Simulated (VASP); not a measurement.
# Run report: AlGaN₂, geometry relaxation (part 1 of 2)

- system: AlGaN₂ (P-4m2, 4 atoms in the cell)
- method: Kohn-Sham DFT of a periodic cell, PBE, VASP PAW PBE potentials, recommended, no spin polarisation (VASP 6.6.1)

The structure derives from a Materials Project entry. It belongs to a series of runs on one base structure; here: volume × 0.88, shape and atoms relaxed.

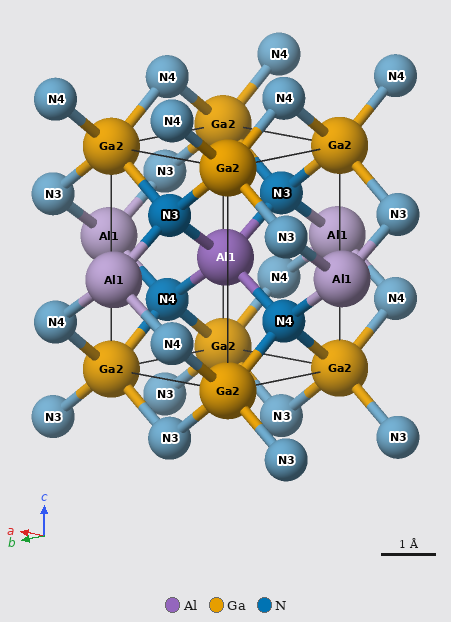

The structure as given in the input (ball-and-stick view of the cell of the calculation, seen at an oblique angle; neighbours outside the cell are drawn fainter; atoms are numbered from 1 in the order of the input).

## INCAR
```
ALGO     = Normal         # electronic algorithm
EDIFF    = 1E-7           # SCF threshold, eV
EDIFFG   = -0.01          # ionic threshold
ENCUT    = 600            # plane-wave cutoff, eV
GGA      = PE             # functional
IBRION   = 2              # ionic algorithm
ISIF     = 4              # what is computed and relaxed
ISMEAR   = 0              # smearing method
LASPH    = T              # aspherical terms in the spheres
LCHARG   = F              # write CHGCAR
LREAL    = F              # projectors in reciprocal space
LWAVE    = F              # write WAVECAR
NELM     = 60             # most SCF steps
NSW      = 50             # ionic steps
PREC     = Accurate       # precision mode
SIGMA    = 0.02           # smearing width, eV
```

## KPOINTS
```
k-points
0
Gamma
  8 8 6
```

## POSCAR
```
AlGaN2
1.0
    3.0375799311      0.0000000000      0.0000000000
    0.0000000000      3.0375799311      0.0000000000
    0.0000000000      0.0000000000      4.2728057505
Al Ga N
1 1 2
Direct
    0.5000000000      0.5000000000      0.5000000000
    0.0000000000      0.0000000000      0.0000000000
    0.5000000000      0.0000000000      0.7382061151
    0.0000000000      0.5000000000      0.2617938849
```

Machine: 1 thread of AMD EPYC (Zen 5), 192 GiB of memory available, shared host.

Launch command:
```bash
cat potpaw_PBE.64/Al/POTCAR potpaw_PBE.64/Ga_d/POTCAR potpaw_PBE.64/N/POTCAR > POTCAR
mpirun -np 1 vasp_std > vasp.out
```

## OSZICAR
```
N       E                     dE             d eps       ncg     rms          rms(c)
DAV:   1     0.179185484227E+03    0.17919E+03   -0.14807E+04  2184   0.255E+03
DAV:   2    -0.142812041682E+02   -0.19347E+03   -0.18737E+03  2408   0.444E+02
DAV:   3    -0.310845580685E+02   -0.16803E+02   -0.16695E+02  2405   0.125E+02
DAV:   4    -0.314930627529E+02   -0.40850E+00   -0.40804E+00  2928   0.197E+01
DAV:   5    -0.314991972573E+02   -0.61345E-02   -0.61329E-02  2710   0.205E+00    0.123E+01
DAV:   6    -0.264726624510E+02    0.50265E+01   -0.20003E+01  3127   0.717E+01    0.388E+00
DAV:   7    -0.265566838522E+02   -0.84021E-01   -0.18428E+00  2256   0.139E+01    0.287E+00
DAV:   8    -0.265601423132E+02   -0.34585E-02   -0.32432E-01  2875   0.106E+01    0.897E-01
DAV:   9    -0.265382551569E+02    0.21887E-01   -0.95222E-02  3176   0.660E+00    0.318E-01
DAV:  10    -0.265380478350E+02    0.20732E-03   -0.68789E-03  2504   0.900E-01    0.103E-01
DAV:  11    -0.265381458713E+02   -0.98036E-04   -0.99325E-04  3274   0.665E-01    0.226E-02
DAV:  12    -0.265381572126E+02   -0.11341E-04   -0.16982E-04  2661   0.228E-01    0.119E-02
DAV:  13    -0.265381598327E+02   -0.26202E-05   -0.13795E-05  2942   0.427E-02    0.657E-03
DAV:  14    -0.265381599140E+02   -0.81256E-07   -0.11855E-06  2740   0.108E-02    0.170E-03
DAV:  15    -0.265381599247E+02   -0.10717E-07   -0.89299E-08  1831   0.415E-03
   1 F= -.26538160E+02 E0= -.26538160E+02  d E =-.265382E+02
       N       E                     dE             d eps       ncg     rms          rms(c)
DAV:   1    -0.265382243504E+02   -0.64436E-04   -0.94414E-03  2064   0.771E-01    0.396E-02
DAV:   2    -0.265382058746E+02    0.18476E-04   -0.20260E-04  2913   0.156E-01    0.239E-02
DAV:   3    -0.265381930666E+02    0.12808E-04   -0.30235E-05  2566   0.766E-02    0.675E-03
DAV:   4    -0.265381929297E+02    0.13686E-06   -0.49634E-06  2460   0.319E-02    0.287E-03
DAV:   5    -0.265381928125E+02    0.11725E-06   -0.38292E-07  2466   0.858E-03    0.948E-04
DAV:   6    -0.265381928027E+02    0.97561E-08   -0.96106E-08  1162   0.412E-03
   2 F= -.26538193E+02 E0= -.26538193E+02  d E =-.328780E-04
```

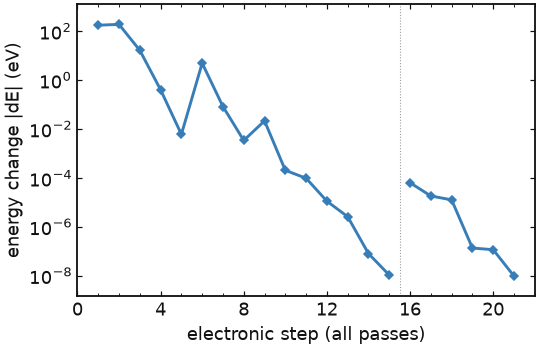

Convergence of the self-consistent field: energy change |dE| against the electronic step. Each stretch between dotted lines is the SCF of one geometry step of a relaxation. The 2 ionic steps take 6 to 15 electronic steps each. The density is held fixed in the first few steps, and dE rises again when its update begins.

## Parts of OUTCAR
```
EDIFF = 1E-7
   EDIFFG = -0.01
   ENCUT = 600
   GGA = PE
   IBRION = 2
   ISIF = 4
   ISMEAR = 0
   LASPH = T
   LREAL = F
   NELM = 60
   NSW = 50
   PREC = Accurate

 ion  position               nearest neighbor table
   1  0.500  0.500  0.500-   3 1.83   4 1.83   3 1.83   4 1.83   2 3.03   2 3.03   2 3.03   2 3.03
                             2 3.03   2 3.03   2 3.03   2 3.03
   2  0.000  0.000  0.000-   3 1.89   4 1.89   4 1.89   3 1.89   1 3.03   1 3.03   1 3.03   1 3.03
                             1 3.03   1 3.03   1 3.03   1 3.03
   3  0.500  0.000  0.738-   1 1.83   1 1.83   2 1.89   2 1.89
   4  0.000  0.500  0.262-   1 1.83   1 1.83   2 1.89   2 1.89

  LATTYP: Found a simple tetragonal cell.
 ALAT       =     3.0375799311
 C/A-ratio  =     1.4066480051

  Lattice vectors:

 A1 = (   3.0375799311,   0.0000000000,   0.0000000000)
 A2 = (   0.0000000000,   3.0375799311,   0.0000000000)
 A3 = (   0.0000000000,   0.0000000000,   4.2728057505)

Analysis of symmetry for initial positions (statically):
=====================================================================
 Subroutine PRICEL returns:
 Original cell was already a primitive cell.

 Routine SETGRP: Setting up the symmetry group for a
 simple tetragonal supercell.

 Subroutine GETGRP returns: Found  8 space group operations
 (whereof  8 operations were pure point group operations)
 out of a pool of 16 trial point group operations.

The static configuration has the point symmetry D_2d.

Analysis of symmetry for dynamics (positions and initial velocities):
=====================================================================
 Subroutine PRICEL returns:
 Original cell was already a primitive cell.

 Routine SETGRP: Setting up the symmetry group for a
 simple tetragonal supercell.

 Subroutine GETGRP returns: Found  8 space group operations
 (whereof  8 operations were pure point group operations)
 out of a pool of 16 trial point group operations.

The dynamic configuration has the point symmetry D_2d.

 Subroutine INISYM returns: Found  8 space group operations
 (whereof  8 operations are pure point group operations),
 and found     1 'primitive' translations

----------------------------------------------------------------------------------------

                                     Primitive cell

  volume of cell :      39.4247

  direct lattice vectors                    reciprocal lattice vectors
     3.037579931  0.000000000  0.000000000     0.329209444  0.000000000  0.000000000
     0.000000000  3.037579931  0.000000000     0.000000000  0.329209444  0.000000000
     0.000000000  0.000000000  4.272805750     0.000000000  0.000000000  0.234038255

  length of vectors
     3.037579931  3.037579931  4.272805750     0.329209444  0.329209444  0.234038255

  position of ions in fractional coordinates (direct lattice)
     0.500000000  0.500000000  0.500000000
     0.000000000  0.000000000  0.000000000
     0.500000000  0.000000000  0.738206115
     0.000000000  0.500000000  0.261793885

  ion indices of the primitive-cell ions
   primitive index   ion index
                 1           1
                 2           2
                 3           3
                 4           4

----------------------------------------------------------------------------------------

 KPOINTS: k-points

Automatic generation of k-mesh.
 Grid dimensions read from file:
 generate k-points for:    8    8    6

 Generating k-lattice:

  Cartesian coordinates                     Fractional coordinates (reciprocal lattice)
     0.041151180  0.000000000  0.000000000     0.125000000  0.000000000  0.000000000
     0.000000000  0.041151180  0.000000000     0.000000000  0.125000000  0.000000000
     0.000000000  0.000000000  0.039006376     0.000000000  0.000000000  0.166666667

  Length of vectors
     0.041151180  0.041151180  0.039006376

  Shift w.r.t. Gamma in fractional coordinates (k-lattice)
     0.000000000  0.000000000  0.000000000

 Subroutine IBZKPT returns following result:
 ===========================================

 Found     60 irreducible k-points:

 Following reciprocal coordinates:
            Coordinates               Weight
  0.000000  0.000000  0.000000      1.000000
  0.125000  0.000000  0.000000      4.000000
  0.250000  0.000000  0.000000      4.000000
  0.375000  0.000000  0.000000      4.000000
  0.500000  0.000000  0.000000      2.000000
  0.125000  0.125000  0.000000      4.000000
  0.250000  0.125000  0.000000      8.000000
  0.375000  0.125000  0.000000      8.000000
  0.500000  0.125000  0.000000      4.000000
  0.250000  0.250000  0.000000      4.000000
  0.375000  0.250000  0.000000      8.000000
  0.500000  0.250000  0.000000      4.000000
  0.375000  0.375000  0.000000      4.000000
  0.500000  0.375000  0.000000      4.000000
  0.500000  0.500000  0.000000      1.000000
  0.000000  0.000000  0.166667      2.000000
  0.125000  0.000000  0.166667      8.000000
  0.250000  0.000000  0.166667      8.000000
  0.375000  0.000000  0.166667      8.000000
  0.500000  0.000000  0.166667      4.000000
  0.125000  0.125000  0.166667      8.000000
  0.250000  0.125000  0.166667     16.000000
  0.375000  0.125000  0.166667     16.000000
  0.500000  0.125000  0.166667      8.000000
 [... further k-points ...]
   k-points           NKPTS =     60   k-points in BZ     NKDIM =     60   number of bands    NBANDS=     17
   number of dos      NEDOS =    301   number of ions     NIONS =      4
   total plane-waves  NPLWV =  20736
   dimension x,y,z NGX =    24 NGY =   24 NGZ =   36
   dimension x,y,z NGXF=    48 NGYF=   48 NGZF=   72
   ions per type =               1   1   2
   NGX,Y,Z   is equivalent  to a cutoff of  13.14, 13.14, 14.01 a.u.
   NGXF,Y,Z  is equivalent  to a cutoff of  26.27, 26.27, 28.01 a.u.
 SYSTEM =  unknown system
   PREC   = accura    normal or accurate (medium, high low for compatibility)
   ISTART =      0    job   : 0-new  1-cont  2-samecut
   ICHARG =      2    charge: 1-file 2-atom 10-const
   ISPIN  =      1    spin polarized calculation?
   LNONCOLLINEAR =      F non collinear calculations
   LSORBIT =      F    spin-orbit coupling
   LASPH  =      T    aspherical Exc in radial PAW
   ENCUT  =  600.0 eV  44.10 Ry    6.64 a.u.   6.07  6.07  8.53*2*pi/ulx,y,z
   NELM   =     60;   NELMIN=  2; NELMDL= -5     # of ELM steps
   EDIFF  = 0.1E-06   stopping-criterion for ELM
   LREAL  =      F    real-space projection
   EDIFFG = -.1E-01   stopping-criterion for IOM
   NSW    =     50    number of steps for IOM
   IBRION =      2    ionic relax: 0-MD 1-quasi-New 2-CG
   NFREE  =      1    steps in history (QN), initial steepest desc. (CG)
   ISIF   =      4    stress and relaxation
   ISYM   =      2    0-nonsym 1-usesym 2-fastsym
   POTIM  = 0.5000    time-step for ionic-motion
   TEBEG  =    0.0;   TEEND  =   0.0 temperature during run
   PSTRESS=    0.0 pullay stress
   NELECT =      26.0000    total number of electrons
   NUPDOWN=      -1.0000    fix difference up-down
   EMIN   =  10.00;   EMAX   =-10.00  energy-range for DOS
   EFERMI =   0.00;   METHOD = LEGACY
   ISMEAR =     0;   SIGMA  =   0.02  broadening in eV -4-tet -1-fermi 0-gaus
   EFERMI_NEDOS =   21; number of points for ismear=-14 and -15
   IALGO  =     38    algorithm
   IMIX   =      4    mixing-type and parameters
     AMIX     =   0.40;   BMIX     =  1.00
     AMIX_MAG =   1.60;   BMIX_MAG =  1.00
  volume/ion in A,a.u.               =       9.86        66.51
  Fermi-wavevector in a.u.,A,eV,Ry     =   1.424983  2.692828 27.627680  2.030577
  Thomas-Fermi vector in A             =   2.545416
   LORBIT       =      0    0 simple, 1 ext, 2 COOP (PROOUT), +10 PAW based schemes
   GGA     = PE    functional components
   LHFCALC =     F    Hartree Fock is set to
   AEXX    =    0.0000 exact exchange contribution
   IVDW    =     0    specifies the selected vdW correction
   LEPSILON=     F    determine dielectric tensor
   LRPA    =     F    only Hartree local field effects (RPA)
 conjugate gradient relaxation of ions
 non-spin polarized calculation
 Gauss-broadening in eV      SIGMA  =   0.02
  energy-cutoff  :      600.00
  volume of cell :       39.42
 maximum number of plane-waves:      1344
   NGX = 13   NGY = 13   NGZ = 17
```

Run time: the PBE cell relaxation behind this (4 atoms in its input) took 38 s (wall time) on one MPI rank of AMD EPYC 9R45 (Zen 5). The machine was shared, so the time is rough.
